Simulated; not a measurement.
# Field-gradient calculation, with input and output: CO$_{2}$

- system: CO$_{2}$ (Pa-3, 12 atoms in the cell)
- method: DFT, PBE, plane-wave PAW, default files, scalar-relativistic, no spin polarisation

Its volume is 0.98 times that of the source entry. It belongs to a series of runs on one base structure; here: volume scaled by 0.98. Figures and captions count atoms from 1; the log counts them from 0 in places.

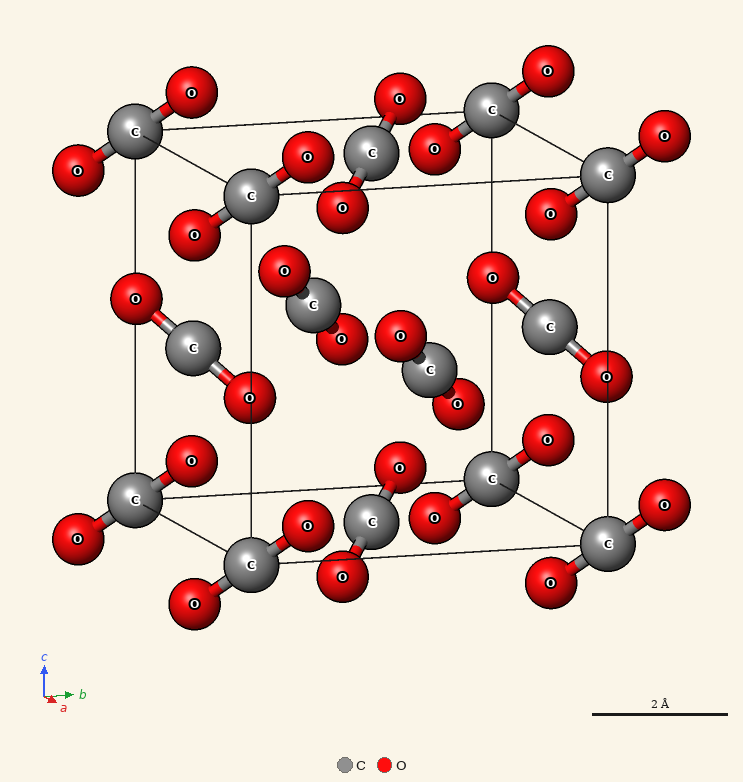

**Figure 1.** The structure as given in the input (ball-and-stick view of the cell of the calculation, seen slightly off an axis). Near neighbours in the crystal (not all of them lie inside the picture): C has 2 O at 1.16 Å; O has 1 C at 1.16 Å.

Input:
```yaml
crystal:
  lattice:
    - [5.5822807427, 0.0, 0.0]
    - [0.0, 5.5822807427, 0.0]
    - [0.0, 0.0, 5.5822807427]
  atoms:
    - { symbol: C, position: [0.0, 0.0, 0.0] }
    - { symbol: C, position: [0.5, 0.0, 0.5] }
    - { symbol: C, position: [0.5, 0.5, 0.0] }
    - { symbol: C, position: [0.0, 0.5, 0.5] }
    - { symbol: O, position: [0.1200165072, 0.1200165072, 0.1200165072] }
    - { symbol: O, position: [0.3799834928, 0.8799834928, 0.6200165072] }
    - { symbol: O, position: [0.6200165072, 0.3799834928, 0.8799834928] }
    - { symbol: O, position: [0.8799834928, 0.6200165072, 0.3799834928] }
    - { symbol: O, position: [0.8799834928, 0.8799834928, 0.8799834928] }
    - { symbol: O, position: [0.6200165072, 0.1200165072, 0.3799834928] }
    - { symbol: O, position: [0.3799834928, 0.6200165072, 0.1200165072] }
    - { symbol: O, position: [0.1200165072, 0.3799834928, 0.6200165072] }
kpoints:
  mp_grid: { grid: [4, 4, 4] }
scf:
  occupations: { method: fermi_dirac, width: 0.02 }
hamiltonian:
  xc: pbe
  pseudopotentials: { kind: paw }
output:
  forces: true
  stress: true
  populations: true
  efg: { quadrupole_moments_barn: { O: -0.02558 }, contact_densities: true }
  write_density: true
  write_potential: true
  elf: true
  volumetric_format: npy
```

Launch command:
```bash
dft run input.yaml --threads 1 --pin off --max-ram 2560MiB --backend cpu --events-out ev --progress --plain --runs-dir out
```

What the program printed:
```
Engine: dft, x86_64-unknown-linux-gnu
Pseudopotentials: kind: paw
Pseudopotential: C, paw, valence charge 4, recommended cutoff 420 eV (normal), C.paw
Pseudopotential: O, paw, valence charge 6, recommended cutoff 420 eV (normal), O.paw
Functional definition: PBE
  parameter kappa = 0.804
  parameter beta = 0.06672455060314922
  exchange = pbe_x(kappa = kappa, mu = beta*pi^2/3)
  correlation = pbe_c(beta = beta)
Crystal: 12 atoms, lattice volume = 173.954 Å³
Basis set: ecut = 420 eV, 3407 PW (Γ), exchange–correlation on 80×80×80 points (8 copies of the dense FFT grid, shifted against one another)
Bands: 44, of which v1, the nominal top of the filled ones, is band 32 counted from 1 (31 counted from 0)
Symmetry: 24 space group operations
Space group: Pa-3 (ITA 205), of the structure as read, at distance tolerance 5.6e-5 Å
k-points: 11 of 64
Non-local potential: C, projectors of the file, l = 0: 2, l = 1: 2, l = 2: 1
Non-local potential: O, projectors of the file, l = 0: 2, l = 1: 2, l = 2: 1
PAW form: soft (Blöchl's): semilocal exchange-correlation on the pseudo side does not see the compensation charge
PAW one-centre angular grid: C, 110 points (default); XC on 64 Gauss nodes
PAW one-centre angular grid: O, 110 points (default); XC on 64 Gauss nodes
Initial density: superposition of atomic densities (neutral atoms: chi_scale 0, normalization atom), corrected by the library's trained network
Initial wavefunctions: pseudopotential atomic-orbital guess
Functional: x = pbe(κ = 0.804, μ = 0.2195149727645171), c = pbe(β = 0.06672455060314922)
SCF iter   1: F=—  HF=-5539.529300 eV  |F-HF|=—  |Δ(HF+E_count)|=         —  Δρ=5.76e-3  dr2=3.46e-2  ethr=1.77e-3  ⟨swp⟩=7.0  Hψ=2114  notcnv=0  defer=5
preconditioner: auto → Resta (q_TF=auto, 2.309 Å⁻¹)  ε∞=3.0  [insulator: Δε(μ)=6.843 eV  Ē_g=16.129 eV  σ=0.020 eV  W_gap=1.00  n_scr=32 (ndim 8)  ℏωp=22.5 eV  f_vac=0.164  D(μ)=0.00/eV (n_scr^D=0)  ε∞_Penn≈3.0]
SCF iter   2: F=—  HF=-5539.530258 eV  |F-HF|=—  |Δ(HF+E_count)|=   9.58e-4  Δρ=2.22e-3  dr2=2.88e-3  ethr=5.41e-5  ⟨swp⟩=2.0  Hψ=960  notcnv=0  defer=60
SCF iter   3: F=—  HF=-5539.531662 eV  |F-HF|=—  |Δ(HF+E_count)|=   1.40e-3  Δρ=1.09e-3  dr2=6.98e-4  ethr=4.50e-6  ⟨swp⟩=2.6  Hψ=855  notcnv=0  defer=60
SCF iter   4: F=—  HF=-5539.532720 eV  |F-HF|=—  |Δ(HF+E_count)|=   1.06e-3  Δρ=2.76e-4  dr2=6.85e-5  ethr=1.09e-6  ⟨swp⟩=2.4  Hψ=632  notcnv=0  defer=60
SCF iter   5: F=—  HF=-5539.532802 eV  |F-HF|=—  |Δ(HF+E_count)|=   8.18e-5  Δρ=3.57e-5  dr2=2.81e-6  ethr=1.07e-7  ⟨swp⟩=2.9  Hψ=796  notcnv=0  defer=60
SCF iter   6: F=-5539.532806 eV  HF=-5539.532806 eV  |F-HF|=2.32e-7  |Δ(HF+E_count)|=   3.66e-6  Δρ=7.31e-6  dr2=9.23e-8  ethr=1.56e-10  ⟨swp⟩=12.5  Hψ=3606  notcnv=0
SCF 1 converged in 6 iterations: F = -5539.532806 eV  dr2 = 9.23e-8
  greatest PAW one-centre occupation: 0.885 electrons in one spin orbital (limit 2), on the O atom at site 11 (counted from 0), in its partial waves of l = 0
```

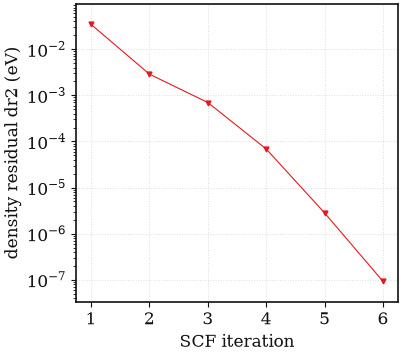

**Figure 2.** Convergence of the self-consistent field: density residual dr2 against the SCF iteration. The residual falls at every step.

```
SCF converged after 6 iterations
Free energy (F): -5539.532806 eV
Harris-Foulkes:  -5539.532806 eV  (|F-HF|=2.32e-7)
Internal energy: -5539.532806 eV  (E = F + TS)
E sigma→0 (E₀):  -5539.532806 eV
Fermi energy:    1.442749 eV
--- Per-component energies (eV) ---
  E_band       = -590.338519
  E_kinetic    = 1745.575890
  E_local      = -4782.397754  (includes V_loc(G=0)·N_el)
  E_nonlocal   = 501.413859
  E_hartree    = 1615.279091
  E_xc         = -766.732704
  E_vxc        = -969.049032  (∫ρ·V_xc dr)
  E_paw        = -1664.597162  (= ΣΔE_a)
  E_vpaw       = -316.465789  (= ΣTr[D̂ρ^β])
  E_aug_tail   = 0.019645  (compensation charges beyond the density's cutoff)
  E_ewald      = -2188.093671
  E_smearing   = -0.000000  (= −TS)
  E_closure    = -0.000000  (closes the sum)
  Σ components = -5539.532806   (vs F -5539.532806, Δ=0.00e0)
--- Forces (eV/Å), atoms counted from 1 ---
  atom   1  C      0.00000000     0.00000000    -0.00000000
  atom   2  C      0.00000000    -0.00000000     0.00000000
  atom   3  C      0.00000000    -0.00000000     0.00000000
  atom   4  C     -0.00000000    -0.00000000     0.00000000
  atom   5  O      0.48096495     0.48096495     0.48096495
  atom   6  O     -0.48096495    -0.48096495     0.48096495
  atom   7  O      0.48096495    -0.48096495    -0.48096495
  atom   8  O     -0.48096495     0.48096495    -0.48096495
  atom   9  O     -0.48096495    -0.48096495    -0.48096495
  atom  10  O      0.48096495     0.48096495    -0.48096495
  atom  11  O     -0.48096495     0.48096495     0.48096495
  atom  12  O      0.48096495    -0.48096495     0.48096495
  max |Σ_I F_I| component: 7.77e-16 eV/Å
--- Stress (GPa, compression-positive) ---
        3.876627       0.000000       0.000000
        0.000000       3.876627       0.000000
        0.000000       0.000000       3.876627
  P = ⅓ Tr σ = 3.8766 GPa (38.766 kbar)
--- PAW observables at the nuclei: V_zz in 10²¹ V/m², potentials from the cell's mean, atoms counted from 1 ---
  atom   1  C  V_zz =    -2.959853   η = 0.0000   by run symmetry: allowed
            electrostatic potential = -404.776603 V   contact ρ = 869.244676 e/Å³
  atom   2  C  V_zz =    -2.959853   η = 0.0000   by run symmetry: allowed
            electrostatic potential = -404.776603 V   contact ρ = 869.244676 e/Å³
  atom   3  C  V_zz =    -2.959853   η = 0.0000   by run symmetry: allowed
            electrostatic potential = -404.776603 V   contact ρ = 869.244676 e/Å³
  atom   4  C  V_zz =    -2.959853   η = 0.0000   by run symmetry: allowed
            electrostatic potential = -404.776603 V   contact ρ = 869.244676 e/Å³
  atom   5  O  V_zz =    +6.828549   η = 0.0000   by run symmetry: allowed   C_q = -4.2236 MHz
            electrostatic potential = -613.919830 V   contact ρ = 2159.179877 e/Å³
  atom   6  O  V_zz =    +6.828549   η = 0.0000   by run symmetry: allowed   C_q = -4.2236 MHz
            electrostatic potential = -613.919830 V   contact ρ = 2159.179877 e/Å³
  atom   7  O  V_zz =    +6.828549   η = 0.0000   by run symmetry: allowed   C_q = -4.2236 MHz
            electrostatic potential = -613.919830 V   contact ρ = 2159.179877 e/Å³
  atom   8  O  V_zz =    +6.828549   η = 0.0000   by run symmetry: allowed   C_q = -4.2236 MHz
            electrostatic potential = -613.919830 V   contact ρ = 2159.179877 e/Å³
  atom   9  O  V_zz =    +6.828549   η = 0.0000   by run symmetry: allowed   C_q = -4.2236 MHz
            electrostatic potential = -613.919830 V   contact ρ = 2159.179877 e/Å³
  atom  10  O  V_zz =    +6.828549   η = 0.0000   by run symmetry: allowed   C_q = -4.2236 MHz
            electrostatic potential = -613.919830 V   contact ρ = 2159.179877 e/Å³
  atom  11  O  V_zz =    +6.828549   η = 0.0000   by run symmetry: allowed   C_q = -4.2236 MHz
            electrostatic potential = -613.919830 V   contact ρ = 2159.179877 e/Å³
  atom  12  O  V_zz =    +6.828549   η = 0.0000   by run symmetry: allowed   C_q = -4.2236 MHz
            electrostatic potential = -613.919830 V   contact ρ = 2159.179877 e/Å³
--- Band table (eV; the first three rows and the last of 11) ---
  k-point 0: bands = ["-22.6091", "-22.3898", "-22.3898", "-22.3898", "-21.4842", "-21.4842", "-21.4842", "-21.4282", "-7.2414", "-7.2414", "-7.2414", "-7.0633", "-6.7467", "-6.7467", "-6.7467", "-6.0213", "-6.0213", "-5.8808", "-5.8455", "-5.8455", "-5.8455", "-5.3832", "-5.3832", "-5.3832", "-2.7764", "-2.7764", "-2.7764", "-2.2132", "-2.2132", "-2.2132", "-2.0144", "-2.0144", "4.8684", "6.1332", "6.1332", "6.1332", "6.3969", "6.3969", "6.9969", "6.9969", "6.9969", "9.0169", "9.0169", "9.0169"]
  k-point 1: bands = ["-22.5790", "-22.4242", "-22.3896", "-22.3896", "-21.4826", "-21.4823", "-21.4762", "-21.4366", "-7.3111", "-7.2996", "-7.2834", "-7.1932", "-6.5879", "-6.5763", "-6.5318", "-6.0671", "-5.9935", "-5.9312", "-5.8944", "-5.8646", "-5.7810", "-5.5431", "-5.4657", "-5.4444", "-2.6722", "-2.6672", "-2.6586", "-2.2493", "-2.2468", "-2.1709", "-2.1167", "-2.0323", "5.2714", "6.0725", "6.2191", "6.2477", "6.2531", "6.4369", "6.8508", "6.8999", "6.9182", "7.9958", "9.3027", "9.3170"]
  k-point 2: bands = ["-22.5037", "-22.5037", "-22.3894", "-22.3894", "-21.4806", "-21.4806", "-21.4565", "-21.4565", "-7.3320", "-7.3320", "-7.3189", "-7.3189", "-6.3480", "-6.3480", "-6.2946", "-6.2946", "-5.9737", "-5.9737", "-5.9267", "-5.9267", "-5.6636", "-5.6636", "-5.5903", "-5.5903", "-2.5289", "-2.5289", "-2.3803", "-2.3803", "-2.3177", "-2.3177", "-2.0896", "-2.0896", "6.0652", "6.0652", "6.2664", "6.2664", "6.5243", "6.5243", "6.5926", "6.5926", "6.7911", "6.7911", "9.6943", "9.6943"]
  k-point 10: bands = ["-22.4441", "-22.4441", "-22.4441", "-22.4441", "-21.4719", "-21.4719", "-21.4719", "-21.4719", "-7.1933", "-7.1933", "-7.1933", "-7.1933", "-6.7943", "-6.7943", "-6.7943", "-6.7943", "-5.5979", "-5.5979", "-5.5979", "-5.5979", "-5.5970", "-5.5970", "-5.5970", "-5.5970", "-2.3476", "-2.3476", "-2.3476", "-2.3476", "-2.3358", "-2.3358", "-2.3358", "-2.3358", "6.0656", "6.0656", "6.0656", "6.0656", "6.9893", "6.9893", "6.9893", "6.9893", "7.8126", "7.8126", "7.8126", "7.8126"]
--- Löwdin populations: 12 sites ---
  site symbol       q [e]
     0      C      3.2191
     1      C      3.2191
     2      C      3.2191
     3      C      3.2191
     4      O      6.2749
     5      O      6.2749
     6      O      6.2749
     7      O      6.2749
     8      O      6.2749
     9      O      6.2749
    10      O      6.2749
    11      O      6.2749
  spilling = 0.014447 (of n_electrons = 64.000000)
```

File rho_z.tsv:
```
# z_ang	rho[e/angstrom^3]
# format = dft-planar-average/11
# lattice	5.582280743	0.000000000	0.000000000
# lattice	0.000000000	5.582280743	0.000000000
# lattice	0.000000000	0.000000000	5.582280743
# sites	12
# site	6	0.000000000	0.000000000	0.000000000
# site	6	2.791140371	0.000000000	2.791140371
# site	6	2.791140371	2.791140371	0.000000000
# site	6	0.000000000	2.791140371	2.791140371
# site	8	0.669965837	0.669965837	0.669965837
# site	8	2.121174534	4.912314906	3.461106208
# site	8	3.461106208	2.121174534	4.912314906
# site	8	4.912314906	3.461106208	2.121174534
# site	8	4.912314906	4.912314906	4.912314906
# site	8	3.461106208	0.669965837	2.121174534
# site	8	2.121174534	3.461106208	0.669965837
# site	8	0.669965837	2.121174534	3.461106208
0.000000	3.552479e-1
0.139557	3.730960e-1
0.279114	4.202581e-1
0.418671	4.737434e-1
0.558228	5.034706e-1
0.697785	4.904694e-1
0.837342	4.303311e-1
0.976899	3.349855e-1
1.116456	2.354807e-1
1.256013	1.672700e-1
1.395570	1.447994e-1
1.535127	1.672700e-1
1.674684	2.354807e-1
1.814241	3.349855e-1
1.953798	4.303311e-1
2.093355	4.904694e-1
2.232912	5.034706e-1
2.372469	4.737434e-1
2.512026	4.202581e-1
2.651583	3.730960e-1
2.791140	3.552479e-1
2.930697	3.730960e-1
3.070254	4.202581e-1
3.209811	4.737434e-1
3.349368	5.034706e-1
3.488925	4.904694e-1
3.628482	4.303311e-1
3.768040	3.349855e-1
3.907597	2.354807e-1
4.047154	1.672700e-1
4.186711	1.447994e-1
4.326268	1.672700e-1
4.465825	2.354807e-1
4.605382	3.349855e-1
4.744939	4.303311e-1
4.884496	4.904694e-1
5.024053	5.034706e-1
5.163610	4.737434e-1
5.303167	4.202581e-1
5.442724	3.730960e-1
```

File v_z.tsv:
```
# z_ang	v_es[eV]	v_tot[eV]
# format = dft-planar-average/11
# xc	pbe
# density_cutoff_ev	1680
# datasets	C=:simpson_from_first_knot:soft	O=:simpson_from_first_knot:soft
# lattice	5.582280743	0.000000000	0.000000000
# lattice	0.000000000	5.582280743	0.000000000
# lattice	0.000000000	0.000000000	5.582280743
# sites	12
# site	6	0.000000000	0.000000000	0.000000000
# site	6	2.791140371	0.000000000	2.791140371
# site	6	2.791140371	2.791140371	0.000000000
# site	6	0.000000000	2.791140371	2.791140371
# site	8	0.669965837	0.669965837	0.669965837
# site	8	2.121174534	4.912314906	3.461106208
# site	8	3.461106208	2.121174534	4.912314906
# site	8	4.912314906	3.461106208	2.121174534
# site	8	4.912314906	4.912314906	4.912314906
# site	8	3.461106208	0.669965837	2.121174534
# site	8	2.121174534	3.461106208	0.669965837
# site	8	0.669965837	2.121174534	3.461106208
0.000000	-1.117600e0	-9.670173e0
0.139557	-1.280691e0	-9.803074e0
0.279114	-1.206876e0	-9.659449e0
0.418671	-7.223737e-1	-9.075008e0
0.558228	-3.962711e-2	-8.225018e0
0.697785	7.279431e-1	-7.232831e0
0.837342	1.608930e0	-6.100888e0
0.976899	2.684853e0	-4.765972e0
1.116456	3.805646e0	-3.396595e0
1.256013	4.877150e0	-2.116885e0
1.395570	5.425164e0	-1.483523e0
1.535127	4.877150e0	-2.116885e0
1.674684	3.805646e0	-3.396595e0
1.814241	2.684853e0	-4.765972e0
1.953798	1.608930e0	-6.100888e0
2.093355	7.279431e-1	-7.232831e0
2.232912	-3.962711e-2	-8.225018e0
2.372469	-7.223737e-1	-9.075008e0
2.512026	-1.206876e0	-9.659449e0
2.651583	-1.280691e0	-9.803074e0
2.791140	-1.117600e0	-9.670173e0
2.930697	-1.280691e0	-9.803074e0
3.070254	-1.206876e0	-9.659449e0
3.209811	-7.223737e-1	-9.075008e0
3.349368	-3.962711e-2	-8.225018e0
3.488925	7.279431e-1	-7.232831e0
3.628482	1.608930e0	-6.100888e0
3.768040	2.684853e0	-4.765972e0
3.907597	3.805646e0	-3.396595e0
4.047154	4.877150e0	-2.116885e0
4.186711	5.425164e0	-1.483523e0
4.326268	4.877150e0	-2.116885e0
4.465825	3.805646e0	-3.396595e0
4.605382	2.684853e0	-4.765972e0
4.744939	1.608930e0	-6.100888e0
4.884496	7.279431e-1	-7.232831e0
5.024053	-3.962711e-2	-8.225018e0
5.163610	-7.223737e-1	-9.075008e0
5.303167	-1.206876e0	-9.659449e0
5.442724	-1.280691e0	-9.803074e0
```

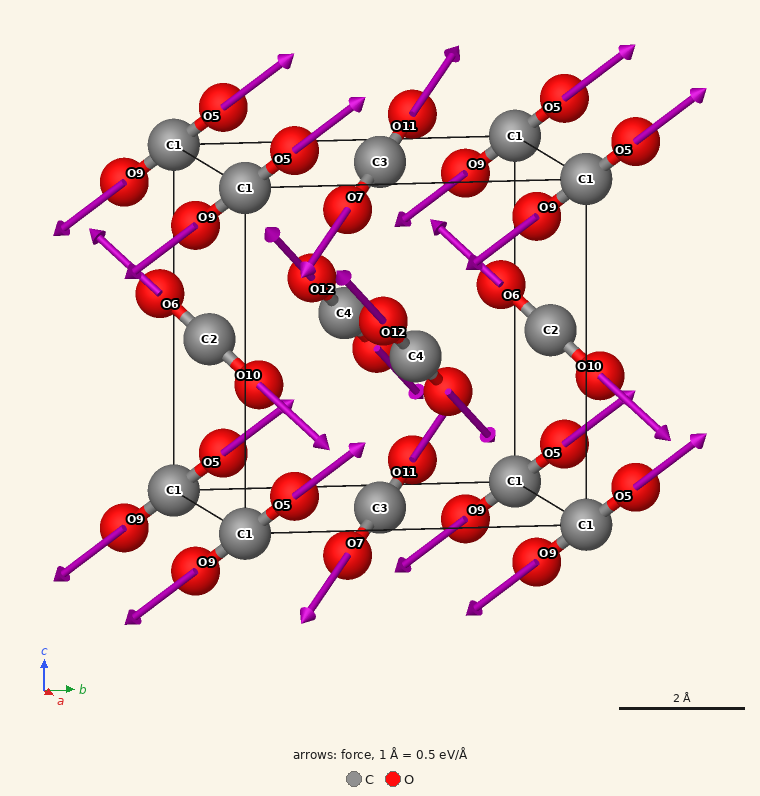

**Figure 3.** Forces on the atoms as pink arrows (ball-and-stick view of the cell of the calculation, seen slightly off an axis; atoms are numbered from 1 in the order of the input). The largest act on all 8 O atoms (0.83 eV/Å). The geometry is not a stationary point of this energy.

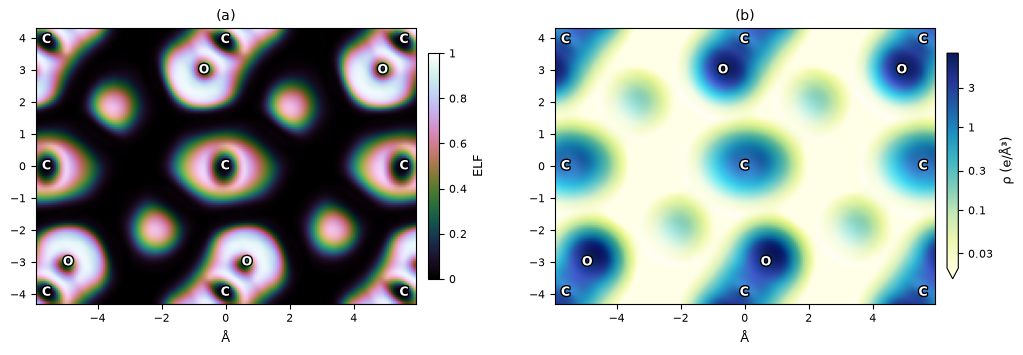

**Figure 4.** (a) electron localisation function; (b) valence charge density (pseudo) on the (101) plane of the conventional cell. The plane passes through C and O nuclei. C–O (1.16 Å): the density is about 3.7 e/Å³ at the midpoint; the ELF peaks at about 0.80 between the atoms (inside overlapping PAW spheres, so only a guide) (a multiple bond by its length, whose ELF region spreads away from the axis). Away from the nuclei the density in this plane falls to 0.004 e/Å³ at its lowest. The fields are those of the smooth PAW valence density.

Key numbers:

```tsv
quantity	value
outcome	converged
space group (tolerance 0.01 Å)	Pa-3 (205)
electrons treated	64
free energy	−5539.5328 eV
Fermi energy	1.443 eV
gap on the k-point mesh	6.88 eV
pressure	3.88 GPa
field gradient V_zz (10²¹ V/m²)	C −2.96, C −2.96, C −2.96, C −2.96, O 6.83, O 6.83, O 6.83, O 6.83 (the first 8 of 12 sites)
largest force (length of the vector)	0.833 eV/Å
hardware	1 thread of an x86-64 CPU, shared host
wall time	3.5 s
peak memory	0.48 GiB
```
